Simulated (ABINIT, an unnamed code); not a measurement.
**MoSe2 (P6_3/mmc): one start, several treatments of the self-energy**

How much does the gap of MoSe2 (P6_3/mmc) depend on the approximation to the self-energy?

Main program and level: ABINIT 10.8.3; PBE and many-body steps on it, plane waves.

The database entry behind the starting cell has ideal inner coordinates that were not refined, so it need not match the best structure at ambient conditions.

## 1. Set-up

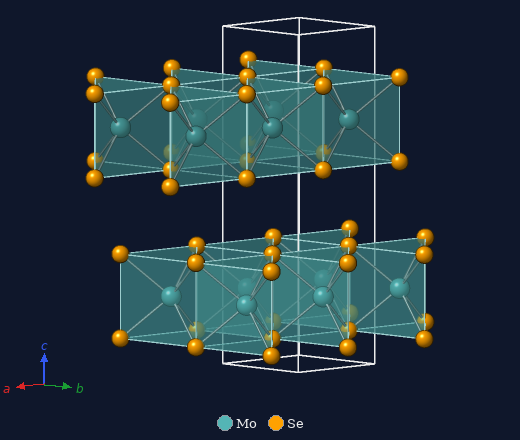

The cell as given, from a free direction (molybdenum teal, selenium orange). 3×2×1 cells are drawn. Some periodic images of atoms are drawn too.

The cell and positions come from the Crystallography Open Database and are kept as given unless a step says otherwise.

## 2. Empty states on the mesh, 6×6×1 mesh, 464 bands

This step: ABINIT 10.8.3; DFT, PBE, plane waves, norm-conserving pseudopotentials.

The sums over transitions need many empty states on a uniform mesh; this step solves for them.

run.abi

```
acell 3*1.0 Angstrom
rprim 
  3.287999999975 0.000000000006 0.000000000000
  -1.643999999993 2.847491527619 0.000000000000
  0.000000000000 0.000000000000 12.900000000000
ntypat 2
znucl 42 34
natom 6
typat 1 1 2 2 2 2
xred 
  0.333333333333 0.666666666667 0.250000000000
  0.666666666667 0.333333333333 0.750000000000
  0.333333333333 0.666666666667 0.625000000000
  0.666666666667 0.333333333333 0.125000000000
  0.333333333333 0.666666666667 0.875000000000
  0.666666666667 0.333333333333 0.375000000000
pp_dirpath "pseudos"
pseudos "Mo.upf, Se.upf"
ecut 48
ngkpt 6 6 1
nshiftk 1
shiftk 0 0 0
kptopt 1
chksymbreak 0
iscf -2
irdden 1
istwfk *1
nband 464
nbdbuf 42
tolwfr 1e-09
nstep 60
prtvol 0
indata_prefix "in"
outdata_prefix "out"
tmpdata_prefix "tmp"
```

Started as:

```sh
$ OMP_NUM_THREADS=1 mpirun -n 16 abinit run.abi > log
```

Numbers of over 12 decimals in the logs are rounded to 6 here.

Output:

```text
.Version 10.8.3 of ABINIT. v10.8.2 released Aug 2026.

 Symmetries : space group P6_3/m m c (#194); Bravais hP (primitive hexag.)
[... echo of the input left out ...]
== DATASET  1 ==================================================================
-   mpi_nproc: 16, omp_nthreads: 1 (-1 if OMP is not activated)
-    --> not optimal distribution: autoparal keyword recommended in input file <--

--- !DatasetInfo
iteration_state: {dtset: 1, }
dimensions: {natom: 6, nkpt: 7, mband: 464, nsppol: 1, nspinor: 1, nspden: 1, mpw: 12975, }
[...]
4.62012    4.62012    4.62533    4.62533    4.65374    4.65382    4.68530    4.68604
   4.69739    4.69899    4.70031    4.70216    4.70509    4.70831    4.71231    4.71831
 prteigrs : prtvol=0 or 1, do not print more k-points.

== END DATASET(S) ==============================================================
================================================================================

 -outvars: echo values of variables after computation  --------
            nband         464
             nkpt           7
          spgroup         194
 [... the other variables as echoed above ...]

 Calculation completed.
```

Elapsed: 13 min, on 16 MPI ranks of Intel Xeon 6975P-C (Granite Rapids), shared host; peak memory 2.2 GiB; 3.3 h of CPU time.

Numbers from this step:

```
gap                                                           : 0.8933 eV
k of the valence top                                          : 0, 0, 0
k of the conduction bottom                                    : 0.3333, 0.3333, 0
least direct gap                                              : 1.376 eV
k points computed                                             : 7
lowest point of the top converged band, above the valence top : 106.7911 eV
```

On this mesh the gap is 0.893 eV.

The density comes from a self-consistent run that is not shown.

## 3. Screening, 6×6×1 mesh, 209 bands, screening to 141.5 eV

The RPA dielectric matrix is built and inverted for each q.

This step: RPA screening on PBE, plane waves, norm-conserving pseudopotentials.

run.abi: that of step 2 with these lines changed.

```diff
@@ -24,10 +24,11 @@
 chksymbreak 0
-iscf -2
-irdden 1
 istwfk *1
-nband 464
-nbdbuf 42
-tolwfr 1e-09
-nstep 60
-prtvol 0
+occopt 1
+irdwfk 1
+optdriver 3
+nband 209
+ecuteps 5.2
+inclvkb 2
+awtr 1
+symchi 1
 indata_prefix "in"
```

Output:

```text
.Version 10.8.3 of ABINIT. v10.8.2 released Aug 2026.

 Symmetries : space group P6_3/m m c (#194); Bravais hP (primitive hexag.)
[... echo of the input left out ...]
== DATASET  1 ==================================================================
-   mpi_nproc: 16, omp_nthreads: 1 (-1 if OMP is not activated)

--- !DatasetInfo
iteration_state: {dtset: 1, }
dimensions: {natom: 6, nkpt: 7, mband: 209, nsppol: 1, nspinor: 1, nspden: 1, mpw: 12975, }
cutoff_energies: {ecut:  48.0, pawecutdg:  -1.0, }
electrons: {nelect:   1.24000000E+02, charge:   0.00000000E+00, occopt:   1.00000000E+00, tsmear:   1.00000000E-02, }

 SCREENING: Calculation of the susceptibility and dielectric matrices

 Based on a program developped by R.W. Godby, V. Olevano, G. Onida, and L. Reining.
 Incorporated in ABINIT by V. Olevano, G.-M. Rignanese, and M. Torrent.
.Using double precision arithmetic ; gwpc =  8

[... cell and pseudopotentials left out ...]
--------------------------------------------------------------------------------

 ==== K-mesh for the wavefunctions ====
 Number of points in the irreducible wedge :     7
[... list of points left out ...]
 Together with 24 symmetry operations and time-reversal symmetry
 yields    36 points in the full Brillouin Zone.

 ==== Q-mesh for the screening function ====
 Number of points in the irreducible wedge :     7
[... list of points left out ...]
 Together with 24 symmetry operations and time-reversal symmetry
 yields    36 points in the full Brillouin Zone.

 setmesh: FFT mesh size selected  =    24x   24x  108
          total number of points  =        62208

 vcoul_init : cutoff-mode = AUXILIARY_FUNCTION
 q-points for optical limit:   1
     1)      0.000010    0.000020    0.000030

- screening: taking advantage of time-reversal symmetry
- Maximum band index for partially occupied states nbvw = 62
- Remaining bands to be divided among processors   nbcw = 147
- Number of bands treated by each node ~9

 Number of electrons calculated from density =  124.0000; Expected =  124.0000
 average of density, n =  0.152139
 r_s =    1.1620
 omega_plasma =   37.6250 [eV]

 calculating chi0 at frequencies [eV] :
  1    0.000000E+00    0.000000E+00
  2    0.000000E+00    3.762497E+01

--------------------------------------------------------------------------------
  q-point number  1        q = ( 0.000000, 0.000000, 0.000000) [r.l.u.]
--------------------------------------------------------------------------------
[... chi0 elements left out ...]
 For q-point:  0.000010 0.000020 0.000030
  dielectric constant =  15.7555
  dielectric constant without local fields =  17.5575

  Average fulfillment of the sum rule on Im[epsilon] for q-point    1 :     41.76  [%]
[... wings left out ...]
  q-point number  2        q = ( 0.166667, 0.000000, 0.000000) [r.l.u.]
--------------------------------------------------------------------------------
[... chi0 elements left out ...]
  Average fulfillment of the sum rule on Im[epsilon] for q-point    2 :     42.97  [%]

 [... 5 further q-points ...]
```

Elapsed: 3.6 min, on 16 MPI ranks; peak memory 12 GiB.

This step gave:

* ε∞ with local fields, on this mesh, along the program's q direction: 15.76
* the same without local fields: 17.56
* plasma frequency: 37.62 eV
* plane waves in the screening matrix: 463

Local fields lower ε∞ by 10 %. On a Γ-centred mesh this coarse the value itself is usually too large, while a short band sum pulls it down.

## 4. G0W0, Godby-Needs plasmon pole

The self-energy is evaluated for the states that the input lists, and the levels follow from it, in one-shot runs by the linearised quasiparticle equation.

This step: G0W0 on PBE, plane waves, norm-conserving pseudopotentials.

run.abi: that of step 3 with these lines changed.

```diff
@@ -27,8 +27,17 @@
 irdwfk 1
-optdriver 3
+optdriver 4
 nband 209
+gwcalctyp 0
+ecutsigx 48
+symsigma 1
+nkptgw 2
+kptgw 
+  0.0000000000 0.0000000000 0.0000000000
+  0.3333333333 0.3333333333 0.0000000000
+bdgw 
+  61 64
+  61 64
 ecuteps 5.2
-inclvkb 2
-awtr 1
-symchi 1
+irdscr 1
+ppmodel 1
 indata_prefix "in"
```

Output:

```text
.Version 10.8.3 of ABINIT. v10.8.2 released Aug 2026.

 Symmetries : space group P6_3/m m c (#194); Bravais hP (primitive hexag.)
[... echo of the input left out ...]
== DATASET  1 ==================================================================
-   mpi_nproc: 16, omp_nthreads: 1 (-1 if OMP is not activated)

--- !DatasetInfo
iteration_state: {dtset: 1, }
dimensions: {natom: 6, nkpt: 7, mband: 209, nsppol: 1, nspinor: 1, nspden: 1, mpw: 12975, }
cutoff_energies: {ecut:  48.0, pawecutdg:  -1.0, }
electrons: {nelect:   1.24000000E+02, charge:   0.00000000E+00, occopt:   1.00000000E+00, tsmear:   1.00000000E-02, }

 SIGMA: Calculation of the GW corrections

 Based on a program developped by R.W. Godby, V. Olevano, G. Onida, and L. Reining.
 Incorporated in ABINIT by V. Olevano, G.-M. Rignanese, and M. Torrent.
.Using double precision arithmetic ; gwpc =  8

[... cell and pseudopotentials left out ...]
--------------------------------------------------------------------------------

 ==== K-mesh for the wavefunctions ====
 Number of points in the irreducible wedge :     7
[... list of points left out ...]
 Together with 24 symmetry operations and time-reversal symmetry
 yields    36 points in the full Brillouin Zone.

 ==== Q-mesh for screening function ====
 Number of points in the irreducible wedge :     7
[... list of points left out ...]
 Together with 24 symmetry operations and time-reversal symmetry
 yields    36 points in the full Brillouin Zone.

 vcoul_init : cutoff-mode = AUXILIARY_FUNCTION
 q-points for optical limit:   1
     1)      0.000010    0.000020    0.000030
 setmesh: FFT mesh size selected  =    36x   36x  160
          total number of points  =       207360

 Number of electrons calculated from density =  124.0000; Expected =  124.0000
 average of density, n =  0.152139
 r_s =    1.1620
 omega_plasma =   37.6250 [eV]

 === KS Band Gaps ===
  >>>> For spin  1
   Minimum direct gap =   1.3759 [eV], located at k-point      :   0.3333  0.3333  0.0000
   Fundamental gap    =   0.8933 [eV], Top of valence bands at :   0.0000  0.0000  0.0000
                                       Bottom of conduction at :   0.3333  0.3333  0.0000
 SIGMA fundamental parameters:
 PLASMON POLE MODEL  1
 number of plane-waves for SigmaX                12965
 number of plane-waves for SigmaC and W            463
 number of plane-waves for wavefunctions         12965
 number of bands                                   209
 number of independent spin polarizations            1
 number of spinorial components                      1
 number of k-points in IBZ                           7
 number of q-points in IBZ                           7
 number of symmetry operations                      24
 number of k-points in BZ                           36
 number of q-points in BZ                           36
 number of frequencies for dSigma/dE                 9
 frequency step for dSigma/dE [eV]                0.25
 number of omega for Sigma on real axis              0
 max omega for Sigma on real axis  [eV]           0.00
 zcut for avoiding poles [eV]                     0.10

 EPSILON^-1 parameters (SCR file):
 dimension of the eps^-1 matrix on file            463
 dimension of the eps^-1 matrix used               463
 number of plane-waves for wavefunctions         12965
 number of bands                                   209
 number of q-points in IBZ                           7
 number of frequencies                               2
 number of real frequencies                          1
 number of imag frequencies                          1

 matrix elements of self-energy operator (all in [eV])

 Perturbative Calculation

--- !SelfEnergy_ee
iteration_state: {dtset: 1, }
kpoint     : [   0.000,    0.000,    0.000, ]
spin       : 1
KS_gap     :    2.414
QP_gap     :    2.800
Delta_QP_KS:    0.386
data: !SigmaeeData |
     Band     E0 <VxcDFT>   SigX SigC(E0)      Z dSigC/dE  Sig(E)    E-E0       E
       61   8.363 -14.862 -17.033   1.961   0.802  -0.247 -15.030  -0.169   8.195
       62   9.239 -16.961 -17.537   0.917   0.788  -0.270 -16.693   0.268   9.507
       63  11.653 -16.441 -12.097  -3.523   0.796  -0.256 -15.787   0.654  12.307
       64  11.653 -16.441 -12.097  -3.523   0.796  -0.256 -15.787   0.654  12.307

--- !SelfEnergy_ee
iteration_state: {dtset: 1, }
kpoint     : [   0.333,    0.333,    0.000, ]
spin       : 1
KS_gap     :    1.376
QP_gap     :    1.819
Delta_QP_KS:    0.443
data: !SigmaeeData |
     Band     E0 <VxcDFT>   SigX SigC(E0)      Z dSigC/dE  Sig(E)    E-E0       E
       61   8.583 -16.246 -16.767   0.837   0.787  -0.270 -15.997   0.249   8.832
       62   8.756 -16.754 -17.196   0.823   0.786  -0.272 -16.455   0.299   9.055
       63  10.132 -17.558 -13.413  -3.198   0.783  -0.276 -16.816   0.742  10.874
       64  10.132 -17.558 -13.413  -3.198   0.783  -0.276 -16.816   0.742  10.874

== END DATASET(S) ==============================================================
================================================================================

 -outvars: echo values of variables after computation  --------
           etotal      0.0000000000E+00
            nband         209
             nkpt           7
          spgroup         194
 [... the other variables as echoed above ...]

 Calculation completed.
```

Elapsed: 24 s, on 16 MPI ranks; peak memory 5.8 GiB; 6.2 min of CPU time.

Numbers from this step:

```
G0W0 gap on the points computed              : 1.367 eV
starting gap on the mesh                     : 0.8933 eV
k of the valence top                         : 0, 0, 0
k of the conduction bottom                   : 0.3333, 0.3333, 0
Z at the valence top                         : 0.788
Z at the conduction bottom                   : 0.783
least direct G0W0 gap on the computed points : 1.819 eV
```

The gap on the mesh goes from 0.89 eV to 1.37 eV, a correction of +0.47 eV.

## 5. G0W0, Engel-Farid plasmon pole

run.abi: that of step 4 with these lines changed.

```diff
@@ -41,3 +41,3 @@
 irdscr 1
-ppmodel 1
+ppmodel 4
 indata_prefix "in"
```

Output:

```text
.Version 10.8.3 of ABINIT. v10.8.2 released Aug 2026.

 Symmetries : space group P6_3/m m c (#194); Bravais hP (primitive hexag.)
[... echo of the input left out ...]
== DATASET  1 ==================================================================
-   mpi_nproc: 16, omp_nthreads: 1 (-1 if OMP is not activated)

--- !DatasetInfo
iteration_state: {dtset: 1, }
dimensions: {natom: 6, nkpt: 7, mband: 209, nsppol: 1, nspinor: 1, nspden: 1, mpw: 12975, }
cutoff_energies: {ecut:  48.0, pawecutdg:  -1.0, }
electrons: {nelect:   1.24000000E+02, charge:   0.00000000E+00, occopt:   1.00000000E+00, tsmear:   1.00000000E-02, }

 SIGMA: Calculation of the GW corrections

 Based on a program developped by R.W. Godby, V. Olevano, G. Onida, and L. Reining.
 Incorporated in ABINIT by V. Olevano, G.-M. Rignanese, and M. Torrent.
.Using double precision arithmetic ; gwpc =  8

[... cell and pseudopotentials left out ...]
--------------------------------------------------------------------------------

 ==== K-mesh for the wavefunctions ====
 Number of points in the irreducible wedge :     7
[... list of points left out ...]
 Together with 24 symmetry operations and time-reversal symmetry
 yields    36 points in the full Brillouin Zone.

 ==== Q-mesh for screening function ====
 Number of points in the irreducible wedge :     7
[... list of points left out ...]
 Together with 24 symmetry operations and time-reversal symmetry
 yields    36 points in the full Brillouin Zone.

 vcoul_init : cutoff-mode = AUXILIARY_FUNCTION
 q-points for optical limit:   1
     1)      0.000010    0.000020    0.000030
 setmesh: FFT mesh size selected  =    36x   36x  160
          total number of points  =       207360

 Number of electrons calculated from density =  124.0000; Expected =  124.0000
[...]
number of omega for Sigma on real axis              0
 max omega for Sigma on real axis  [eV]           0.00
 zcut for avoiding poles [eV]                     0.10

 EPSILON^-1 parameters (SCR file):
 dimension of the eps^-1 matrix on file            463
 dimension of the eps^-1 matrix used               463
 number of plane-waves for wavefunctions         12965
 number of bands                                   209
 number of q-points in IBZ                           7
 number of frequencies                               2
 number of real frequencies                          1
 number of imag frequencies                          1

 matrix elements of self-energy operator (all in [eV])

 Perturbative Calculation

--- !SelfEnergy_ee
iteration_state: {dtset: 1, }
kpoint     : [   0.000,    0.000,    0.000, ]
spin       : 1
KS_gap     :    2.414
QP_gap     :    2.797
Delta_QP_KS:    0.382
data: !SigmaeeData |
     Band     E0 <VxcDFT>   SigX SigC(E0)      Z dSigC/dE  Sig(E)    E-E0       E
       61   8.363 -14.862 -17.033   1.752   0.811  -0.233 -15.202  -0.340   8.023
       62   9.239 -16.961 -17.537   0.811   0.797  -0.255 -16.774   0.187   9.426
       63  11.653 -16.441 -12.097  -3.636   0.805  -0.242 -15.871   0.570  12.223
[...]
--- !SelfEnergy_ee
iteration_state: {dtset: 1, }
kpoint     : [   0.333,    0.333,    0.000, ]
spin       : 1
KS_gap     :    1.376
QP_gap     :    1.854
Delta_QP_KS:    0.479
data: !SigmaeeData |
     Band     E0 <VxcDFT>   SigX SigC(E0)      Z dSigC/dE  Sig(E)    E-E0       E
[...]
63  10.132 -17.558 -13.413  -3.255   0.793  -0.261 -16.852   0.706  10.838
       64  10.132 -17.558 -13.413  -3.255   0.793  -0.261 -16.852   0.706  10.838

== END DATASET(S) ==============================================================
================================================================================

 -outvars: echo values of variables after computation  --------
           etotal      0.0000000000E+00
            nband         209
             nkpt           7
          spgroup         194
 [... the other variables as echoed above ...]

 Calculation completed.
```

The job ended after 19 s (16 MPI ranks; peak memory 5.9 GiB).

Numbers from this step:

- G0W0 gap on the points computed: 1.412 eV
- starting gap on the mesh: 0.8933 eV
- k of the valence top: 0, 0, 0
- k of the conduction bottom: 0.3333, 0.3333, 0
- Z at the valence top: 0.797
- Z at the conduction bottom: 0.793
- least direct G0W0 gap on the computed points: 1.855 eV

Against G0W0 in ABINIT (6×6×1 mesh, 209 bands, screening to 141.5 eV, Godby-Needs plasmon pole), the gap moves by +0.045 eV.

## 6. G0W0, Hybertsen-Louie plasmon pole

run.abi: that of step 5 with these lines changed.

```diff
@@ -41,3 +41,3 @@
 irdscr 1
-ppmodel 4
+ppmodel 2
 indata_prefix "in"
```

Output:

```text
.Version 10.8.3 of ABINIT. v10.8.2 released Aug 2026.

 Symmetries : space group P6_3/m m c (#194); Bravais hP (primitive hexag.)
[... echo of the input left out ...]
== DATASET  1 ==================================================================
-   mpi_nproc: 16, omp_nthreads: 1 (-1 if OMP is not activated)

--- !DatasetInfo
iteration_state: {dtset: 1, }
dimensions: {natom: 6, nkpt: 7, mband: 209, nsppol: 1, nspinor: 1, nspden: 1, mpw: 12975, }
cutoff_energies: {ecut:  48.0, pawecutdg:  -1.0, }
[...]
Band     E0 <VxcDFT>   SigX SigC(E0)      Z dSigC/dE  Sig(E)    E-E0       E
[...]
63  10.132 -17.558 -13.413  -3.360   0.860  -0.163 -16.883   0.675  10.807
       64  10.132 -17.558 -13.413  -3.360   0.860  -0.163 -16.883   0.675  10.807

== END DATASET(S) ==============================================================
================================================================================

 -outvars: echo values of variables after computation  --------
           etotal      0.0000000000E+00
            nband         209
             nkpt           7
          spgroup         194
 [... the other variables as echoed above ...]

 Calculation completed.
```

The job ended after 20 s (16 MPI ranks; peak memory 6.2 GiB).

This step gave:

```
G0W0 gap on the points computed              : 1.502 eV
starting gap on the mesh                     : 0.8933 eV
k of the valence top                         : 0, 0, 0
k of the conduction bottom                   : 0.3333, 0.3333, 0
least direct G0W0 gap on the computed points : 1.910 eV
```

Against G0W0 in ABINIT (6×6×1 mesh, 209 bands, screening to 141.5 eV, Godby-Needs plasmon pole), the gap moves by +0.135 eV.

(Part 1 of 2 ends here.)

[Paths, hosts, dates, memory and timing lines, banners, echoed tables and standing remarks are left out of the program output.]

[Logs are printed without paths, hosts, clocks, repeated set-up lines and the standing remarks that a program may print on its own settings, such as how far it seeks lower states.]

[Runs of the session that timed out or met a known fault of the program may be left out.]

[Hosts, paths, dates, database ids (printed as entryN), source tags and the programs' standing remarks are cut or masked in the printed files.]

[G0W0 gaps are taken among the corrected bands and points alone; a level outside them can change the order at an edge.]

[Where the unnamed code stands beside ABINIT at settings called matched, ABINIT's density can come from a denser mesh and the files from another edition; pairs whose starting gaps differed by over 0.03 eV were left out, so agreement reads better than it is.]
